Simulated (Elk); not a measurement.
# Electronic structure of magnetic LaFeO3

How do the spin channels of LaFeO3 fill?

Program: Elk 11.2.3 (patched build). Level of theory: PBE; all-electron APW+lo, Dirac cores, scalar-relativistic bands. Results are calculated unless marked as measured.

The database entry behind the starting cell is an old determination (1943), so it need not match the best structure at ambient conditions.

## Step 1: The structure

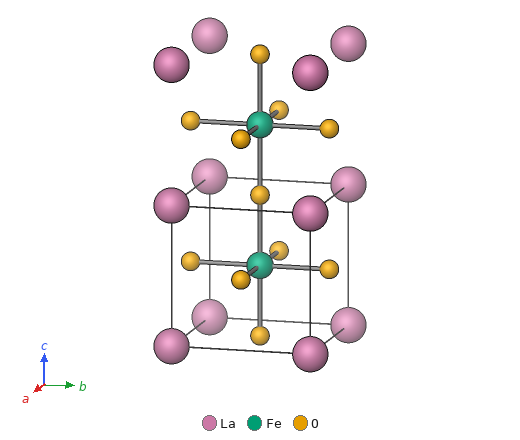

Start, viewed slightly off an axis; lanthanum pink, iron teal, oxygen orange. 1×1×2 cells are drawn. Some periodic images of atoms are drawn too.

Structure file:

```cif
data_structure
_symmetry_space_group_name_H-M 'Pm-3m'
_symmetry_Int_Tables_number 221
_cell_length_a 3.8900
_cell_length_b 3.8900
_cell_length_c 3.8900
_cell_angle_alpha 90.000
_cell_angle_beta 90.000
_cell_angle_gamma 90.000
_cell_volume 58.86
loop_
_atom_site_label
_atom_site_type_symbol
_atom_site_symmetry_multiplicity
_atom_site_Wyckoff_symbol
_atom_site_fract_x
_atom_site_fract_y
_atom_site_fract_z
_atom_site_occupancy
La1 La 1 a 0.00000 0.00000 0.00000 1
Fe1 Fe 1 b 0.50000 0.50000 0.50000 1
O1 O 3 c 0.50000 0.50000 0.00000 1
```

## Step 2: Ground-state run

Bands and densities of states are read from a converged potential, so the magnetic state comes first.

This is the lowest of the starts that converged (ferro +).

The last three numbers of an atom's line are a seed field in its sphere. It points against the wanted moment and shrinks by the factor reducebf each loop.

elk.in reads:

```
tasks
  0

xctype
  20

rgkmax
  7.0

nempty
  20

swidth
  0.005

reducebf
  0.6

epsengy
  1e-05

maxscl
  100

lmaxi
  3

spinpol
  .true.

sppath
  './'

avec
  7.35103462479 0.00000000000 0.00000000000
  0.00000000000 7.35103462479 0.00000000000
  0.00000000000 0.00000000000 7.35103462479

atoms
  3
  'La.in'
  1
  0.0000000000 0.0000000000 0.0000000000   0.000000 0.000000 0.000000
  'Fe.in'
  1
  0.5000000000 0.5000000000 0.5000000000   0.000000 0.000000 -0.600000
  'O.in'
  3
  0.5000000000 0.5000000000 0.0000000000   0.000000 0.000000 0.000000
  0.0000000000 0.5000000000 0.5000000000   0.000000 0.000000 0.000000
  0.5000000000 0.0000000000 0.5000000000   0.000000 0.000000 0.000000

ngridk
  6 6 6
```

Started as:

```bash
$ OMP_NUM_THREADS=2 elk
```

Numbers of over 12 decimals in the logs are rounded to 6 here.

The program printed:

```text
Warning(gndstate): core states of species 1 leak from the muffin-tin :   0.2147602862E-03

--- INFO.OUT ---
┌─────────────────────────┐
│ Elk code version 11.2.3 │
└─────────────────────────┘

All units are atomic (Hartree, Bohr, etc.)

┌─────────────────────────────────────────────────┐
│ Ground-state run starting from atomic densities │
└─────────────────────────────────────────────────┘

Lattice vectors :
   7.351034625       0.000000000       0.000000000
   0.000000000       7.351034625       0.000000000
   0.000000000       0.000000000       7.351034625

Species : 1 (La)
 parameters loaded from : La.in
 name : lanthanum
 nuclear charge    :   -57.00000000
 electronic charge :    57.00000000
 atomic mass :    253209.2366
 muffin-tin radius :    2.800000000
 number of radial points in muffin-tin :   1393
 inner part over the whole radius :   0.9924947902E-02
 number on inner part of muffin-tin    :    996
 approximate nuclear radius :   0.9226798129E-04
 number of mesh points to nuclear radius :    505
 atomic positions (lattice), magnetic fields (Cartesian) :
  1 :   0.00000000  0.00000000  0.00000000    0.00000000  0.00000000  0.00000000

Species : 2 (Fe)
 parameters loaded from : Fe.in
 name : iron
 nuclear charge    :   -26.00000000
 electronic charge :    26.00000000
 atomic mass :    101799.2075
 muffin-tin radius :    2.071724179
 number of radial points in muffin-tin :    993
 inner part over the whole radius :   0.9862943250E-02
 number on inner part of muffin-tin    :    697
 approximate nuclear radius :   0.7160107270E-04
 number of mesh points to nuclear radius :    335
 atomic positions (lattice), magnetic fields (Cartesian) :
  1 :   0.50000000  0.50000000  0.50000000    0.00000000  0.00000000 -0.60000000

Species : 3 (O)
 parameters loaded from : O.in
 name : oxygen
 nuclear charge    :   -8.000000000
 electronic charge :    8.000000000
 atomic mass :    29165.12205
 muffin-tin radius :    1.553793134
 number of radial points in muffin-tin :    593
 inner part over the whole radius :   0.9924950873E-02
 number on inner part of muffin-tin    :    406
 approximate nuclear radius :   0.5115538663E-04
 number of mesh points to nuclear radius :    175
 atomic positions (lattice), magnetic fields (Cartesian) :
  1 :   0.50000000  0.50000000  0.00000000    0.00000000  0.00000000  0.00000000
  2 :   0.00000000  0.50000000  0.50000000    0.00000000  0.00000000  0.00000000
  3 :   0.50000000  0.00000000  0.50000000    0.00000000  0.00000000  0.00000000

Total number of atoms per unit cell :    5
Total muffin-tin volume :    176.3387190
 ratio of muffin-tin to unit cell volume :   0.4439175106

Spin treatment :
 spin-polarised
 global magnetic field (Cartesian) :    0.000000000       0.000000000       0.000000000
 collinear magnetisation in z-direction

Number of Bravais lattice symmetries :   48
Number of crystal symmetries         :   48
Crystal has inversion symmetry
Real symmetric eigensolver will be used

k-point grid :      6     6     6
k-point offset :    0.000000000       0.000000000       0.000000000
k-point set is reduced with full crystal symmetry group
Total number of k-points :       20

Muffin-tin radius times maximum |G+k| :    7.000000000
 using average radius
Maximum |G+k| for APW functions       :    3.671417152
Maximum (1/2)|G+k|²                   :    6.739651954
Maximum |G| for potential and density :    12.00000000
Constant for pseudocharge density :    8
 order of it for each species :   15  15  15
 order of it for pair densities of each species (exact exchange by exxq0 0: 15) :   15  12   5
Radial integration step length :    1

G-vector grid sizes :     30    30    30
Number of G-vectors :    11633

Maximum angular momentum used for
 APW functions            :    8
 outer part of muffin-tin :    6
 inner part of muffin-tin :    3

Number of empty states         :    100
Total number of valence states :    246
Total number of core states    :     62

Third-order local-orbitals added for an l without core states : T
Total number of local-orbitals :     60

Exchange-correlation functional :     20     0     0
 Perdew-Burke-Ernzerhof, Phys. Rev. Lett. 77, 3865 (1996)
 gradient requirement :    1
 generalised gradient approximation (GGA)

Smearing type :    3
 Fermi-Dirac
Smearing width :   0.5000000000E-02
Effective electronic temperature (K) :    1578.875124

Mixing type :    3
 Broyden mixing, J. Phys. A: Math. Gen. 17, L317 (1984)

Kohn-Sham potential initialised from atomic data

┌──────────────────────────────┐
│ Self-consistent loop started │
└──────────────────────────────┘

┌─────────────────┐
│ Loop number : 1 │
└─────────────────┘

Energies :
 Fermi                       :     0.216417
 sum of occupied eigenvalues :     -6100.8054082679
 electron kinetic            :      10607.440646767
 core electron kinetic       :      10365.021526058
 Coulomb                     :     -20319.089245723
 Coulomb potential           :     -16329.226353383
 nuclear-nuclear             :     -1087.9614033814
 electron-nuclear            :     -22155.942182657
 Hartree                     :      2924.8143403153
 Madelung                    :     -12154.476069031
 xc potential                :     -378.85228766243
 xc effective B-field        :    -0.200662
 external B-field            :      0.000000
 exchange                    :     -280.90985183573
 correlation                 :     -5.152121
 electron entropic           :    -0.48086128822114E-02
 total energy                :     -9997.7153799548
 (external B-field energy excluded from total)

Density of states at Fermi energy :    55.76459434
 (states/Hartree/unit cell)

Estimated indirect band gap :   0.6166299787E-02
 from k-point 12 to k-point 7
Estimated direct band gap   :   0.1160223793E-01
 at k-point 12

Charges :
 core                        :    62.00000000
 valence                     :    45.00000000
 interstitial                :    6.919821802
 muffin-tins (core leakage)
  species : 1 (La)
   atom 1                    :    54.08986849     (  0.2267835787E-03)
  species : 2 (Fe)
   atom 1                    :    23.66178655     ( -0.2173609523E-06)
  species : 3 (O)
   atom 1                    :    7.442841053     ( -0.7808330160E-07)
   atom 2                    :    7.442841053     ( -0.7808330160E-07)
   atom 3                    :    7.442841053     ( -0.7808330160E-07)
 total in muffin-tins        :    100.0801782
 total calculated charge     :    106.9992716
 total charge                :    107.0000000
 error                       :   0.7283741396E-03

Moments :
 interstitial                :   0.1530405829
 muffin-tins
  species : 1 (La)
   atom 1                    :   0.4570226695E-02
  species : 2 (Fe)
   atom 1                    :    3.082012311
  species : 3 (O)
   atom 1                    :   0.5997326026E-01
   atom 2                    :   0.5997326026E-01
   atom 3                    :   0.5997326026E-01
 total in muffin-tins        :    3.266502319
 total moment                :    3.419542902

[... earlier loops left out ...]

┌──────────────────┐
│ Loop number : 24 │
└──────────────────┘

Energies :
 Fermi                       :     0.383603
 sum of occupied eigenvalues :     -6084.8152676084
 electron kinetic            :      10609.249296757
 core electron kinetic       :      10364.355748071
 Coulomb                     :     -20319.892369799
 Coulomb potential           :     -16321.744994498
 nuclear-nuclear             :     -1087.9614033814
 electron-nuclear            :     -22164.767330894
 Hartree                     :      2932.8363644764
 Madelung                    :     -12159.019872550
 xc potential                :     -372.15547791648
 xc effective B-field        :    -0.164092
 external B-field            :      0.000000
 exchange                    :     -280.60020040200
 correlation                 :     -5.176242
 electron entropic           :    -0.50031365840181E-02
 total energy                :     -9996.4245183715
 (external B-field energy excluded from total)

Density of states at Fermi energy :    57.58847662
 (states/Hartree/unit cell)

Estimated indirect band gap :   0.7962295384E-02
 from k-point 4 to k-point 6
Estimated direct band gap   :   0.1491808726E-01
 at k-point 12

Charges :
 core                        :    62.00000000
 valence                     :    45.00000000
 interstitial                :    7.355124257
 muffin-tins (core leakage)
  species : 1 (La)
   atom 1                    :    54.41203630     (  0.2147602862E-03)
  species : 2 (Fe)
   atom 1                    :    24.22262334     ( -0.2173615119E-06)
  species : 3 (O)
   atom 1                    :    7.003405367     ( -0.7331300367E-07)
   atom 2                    :    7.003405367     ( -0.7331300367E-07)
   atom 3                    :    7.003405367     ( -0.7331300367E-07)
 total in muffin-tins        :    99.64487574
 total calculated charge     :    106.9995157
 total charge                :    107.0000000
 error                       :   0.4842532201E-03

Moments :
 interstitial                :   0.1082995231
 muffin-tins
  species : 1 (La)
   atom 1                    :   0.6446886687E-02
  species : 2 (Fe)
   atom 1                    :    2.793342051
  species : 3 (O)
   atom 1                    :   0.8177961670E-01
   atom 2                    :   0.8177961670E-01
   atom 3                    :   0.8177961670E-01
 total in muffin-tins        :    3.045127788
 total moment                :    3.153427311

┌──────────────────────────────┐
│ Self-consistent loop stopped │
└──────────────────────────────┘

Warning : core states of species 1 leak from the muffin-tin :   0.2147602862E-03

Wrote STATE.OUT
```

Wall time 6.4 min (2 threads of Arm Neoverse V2, shared host); peak memory 0.34 GiB.

Spin moment in the muffin-tin sphere by atom:

```csv
atom,spin moment in the muffin-tin sphere (μB)
La1,0.01
Fe2,2.79
O3,0.08
O4,0.08
O5,0.08
```

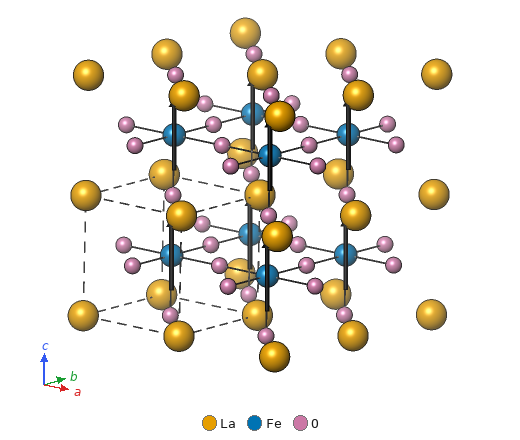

Spin moment in the muffin-tin sphere as arrows, the longest 2.79 μB. Up and down stand for the sign. Arrows give size and sign along the axis of quantisation, drawn up and down the page. 2×2×2 cells are drawn. Some periodic images of atoms are drawn too.

Read from the output:

- density of states at the Fermi level: 2.116 states/eV/cell
- moment between the spheres: 0.1083 μB
- magnetization: 3.153 μB
- final state: ferromagnetic

## Step 3: Bands and density of states

The potential is kept. Point names follow a standard table for this cell's lattice and can differ from other conventions. The density of states is interpolated from the levels on the mesh (so its value at the Fermi level can differ from the smeared one of the ground-state run), and the bands are solved anew along a path of special points.

elk.in: that of step 2 with these lines changed.

```diff
@@ -1,3 +1,7 @@
 tasks
-  0
+  10
+  20
+  15
+  33
+  73
 
@@ -45,3 +49,3 @@
   1
-  0.5000000000 0.5000000000 0.5000000000   0.000000 0.000000 -0.600000
+  0.5000000000 0.5000000000 0.5000000000   0.000000 0.000000 -0.000600
   'O.in'
@@ -54 +58,22 @@
   6 6 6
+
+wplot
+  300 60 1
+  -0.35000 0.25000
+
+plot1d
+  7 84
+  0.00000000 0.00000000 0.00000000
+  0.00000000 0.50000000 0.00000000
+  0.50000000 0.50000000 0.00000000
+  0.00000000 0.00000000 0.00000000
+  0.50000000 0.50000000 0.50000000
+  0.00000000 0.50000000 0.00000000
+  0.50000000 0.50000000 0.50000000
+
+plot3d
+  0 0 0
+  1 0 0
+  0 1 0
+  0 0 1
+  20 20 20
```

Started as:

```bash
$ OMP_NUM_THREADS=2 elk
```

The program printed:

```text
┌─────────────────────────────────┐
│ Elk code version 11.2.3 started │
└─────────────────────────────────┘

Info(readinput): the functional depends on the density's gradient
 muffin-tin radial points multiplied by    2.00000
 (not where nrmtscf is given)

┌───────────────────┐
│ Current task : 10 │
└───────────────────┘
Info(checkmt): changed muffin-tin radius of species 2 (Fe) from   2.4000 to   2.0717
Info(checkmt): changed muffin-tin radius of species 3 (O) from   1.8000 to   1.5538

Info(writedos):
 Total density of states written to TDOS.OUT

 Partial density of states written to PDOS_Sss_Aaaaa.OUT
 for all species and atoms

 Spin-quantisation axis :    0.000000000       0.000000000       1.000000000

 Eigenvalues of a random matrix symmetrised with the site
 symmetries in the Yₗₘ basis written to ELMIREP.OUT for all
 species and atoms. Degenerate eigenvalues correspond to
 irreducible representations of each site symmetry group

 Interstitial density of states written to IDOS.OUT

 Fermi energy is at zero in plots

 DOS units are states/Hartree/unit cell

┌───────────────────┐
│ Current task : 20 │
└───────────────────┘

Info(bandstr):
 Band structure plot written to BAND.OUT

 Fermi energy is at zero in plot

 Vertex location lines written to BANDLINES.OUT

┌───────────────────┐
│ Current task : 15 │
└───────────────────┘

Info(writelsj):
 muffin-tin L, S and J expectation values written to LSJ.OUT

┌───────────────────┐
│ Current task : 33 │
└───────────────────┘

Info(rhoplot): 3D density plot written to RHO3D.OUT

┌───────────────────┐
│ Current task : 73 │
└───────────────────┘

Info(vecplot):
 3D magnetisation density written to MAG3D.OUT

┌──────────────────┐
│ Elk code stopped │
└──────────────────┘
```

The job ended after 2.8 min (2 threads; peak memory 0.62 GiB).

The electronic bands at the labelled points (eV, zero at the Fermi level; # counts the bands kept):

```csv
point,up #13,up #14,up #15,up #16,down #10,down #11,down #12,down #13
Γ,-2.31,-2.31,1.02,1.02,-0.99,-0.99,-0.99,0.53
X,-1.75,-0.13,3.43,3.61,-0.87,0.47,0.47,0.58
M,-1.37,1.93,3.97,4.18,0.46,0.46,0.58,1.23
Γ,-2.31,-2.31,1.02,1.02,-0.99,-0.99,-0.99,0.53
R,1.94,1.94,2.99,2.99,0.90,0.91,0.91,3.01
X,-1.75,-0.13,3.43,3.61,-0.87,0.47,0.47,0.58
R,1.94,1.94,2.99,2.99,0.90,0.91,0.91,3.01
```

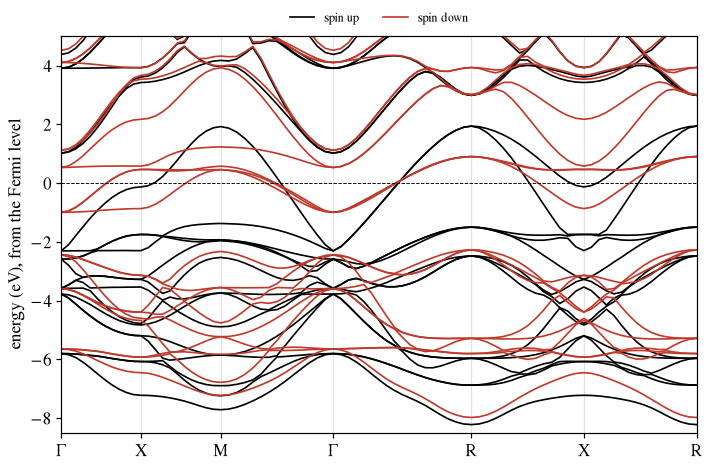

Electronic bands along the path; the two colours are the two spins.

The density of states has structure finer than the step of the table below, so its rows give means over 1 eV, whole bins alone (the curve runs from -9.52 to 6.75 eV). Peaks (eV: height): up -6.7: 3.09, -5.9: 4.49, -3.7: 4.70, -2.0: 5.72; down -5.7: 7.84, -3.4: 3.86, 0.4: 4.80, 5.1: 3.24; La1 d up 3.9: 1.38, 4.5: 1.18, 5.1: 1.81; La1 d down 4.0: 1.43, 4.5: 1.27, 5.1: 1.93; Fe2 d up -6.7: 1.07, -3.7: 0.788, -2.0: 3.66.

The density of states by energy, zero at the Fermi level; means over each step; 7 of 8 lines; values in states/eV/cell:

```csv
energy (eV),up,down,La1 d up,La1 d down,Fe2 d up,Fe2 d down,O3 p up
-9,0,0,0,0,0,0,0
-8,0.271,0.0501,0.00203,1.5e-4,0.0257,4.9e-4,0.0414
-7,1.56,0.809,0.0170,0.0118,0.410,0.0515,0.216
-6,2.80,2.55,0.0703,0.0516,0.586,0.342,0.392
-5,1.18,1.81,0.0306,0.0711,0.276,0.178,0.167
-4,1.96,1.29,0.0489,0.0373,0.312,0.0581,0.342
-3,1.66,2.38,0.0330,0.0524,0.275,0.0783,0.311
-2,2.78,0.110,0.0409,0.00177,1.75,2.9e-4,0.214
-1,0.602,0.201,9.0e-4,0.00343,0.394,0.159,0.0418
0,0.500,2.28,0.00103,0.0388,0.289,1.77,0.0468
1,0.560,1.15,0.00672,0.0151,0.299,0.930,0.0626
2,0.326,0.786,0.0983,0.0873,0.0724,0.464,0.0219
3,0.637,1.19,0.335,0.301,0.00495,0.433,0.0227
4,1.76,1.88,1.05,1.01,0.0149,0.138,0.0456
5,2.00,2.01,1.22,1.22,0.0110,0.0278,0.0873
6,0.495,0.586,0.288,0.351,0.00104,0.00341,0.0229
```

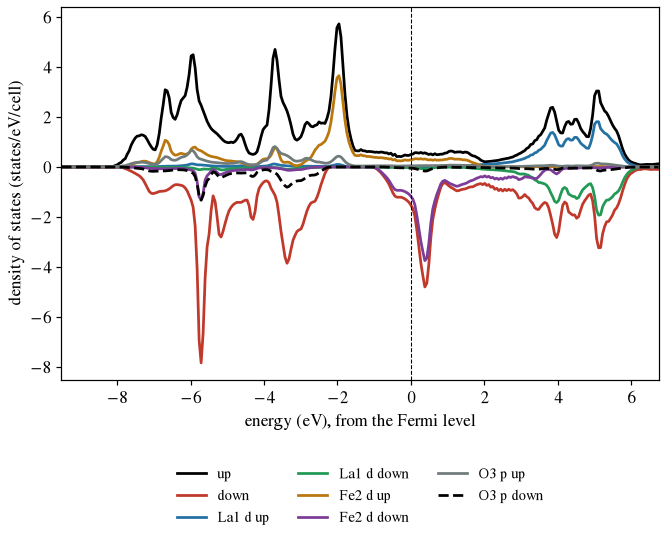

Density of states, plotted against energy. Down spins are drawn negative.

## Step 4: Outcome

| Property | Result |
| --- | --- |
| state | ferromagnetic |
| largest moment | 2.79 μB |

What this shows: Right at the Fermi level (the table gives means over its steps) the density of states is 0.50 states/eV a cell for spin up and 1.5 for spin down. Within the window shown, the centres of the Fe2 d states of the two spins lie 2.8 eV apart, a rough measure of the splitting of the spins. The state is the lowest of the starts that converged; no opposed start was among them. These are Kohn–Sham levels without spin–orbit coupling. With a GGA and lmaxo under 10 this build's totals carry angular errors that reach some ten meV an atom in oxides, so smaller differences are in doubt.

[Logs and program files are shortened in this print: banners, set-up blocks, solver, clock and traceback lines can be left out without a mark of their own.]

[Logs are printed without paths, hosts, clocks, repeated set-up lines and the standing remarks that a program may print on its own settings, such as how far it seeks lower states.]

[Hosts, paths, dates, database ids (printed as entryN), source tags and the programs' standing remarks are cut or masked in the printed files.]

[Where a cell is said to come from a database of computed structures, the database is the Materials Project.]
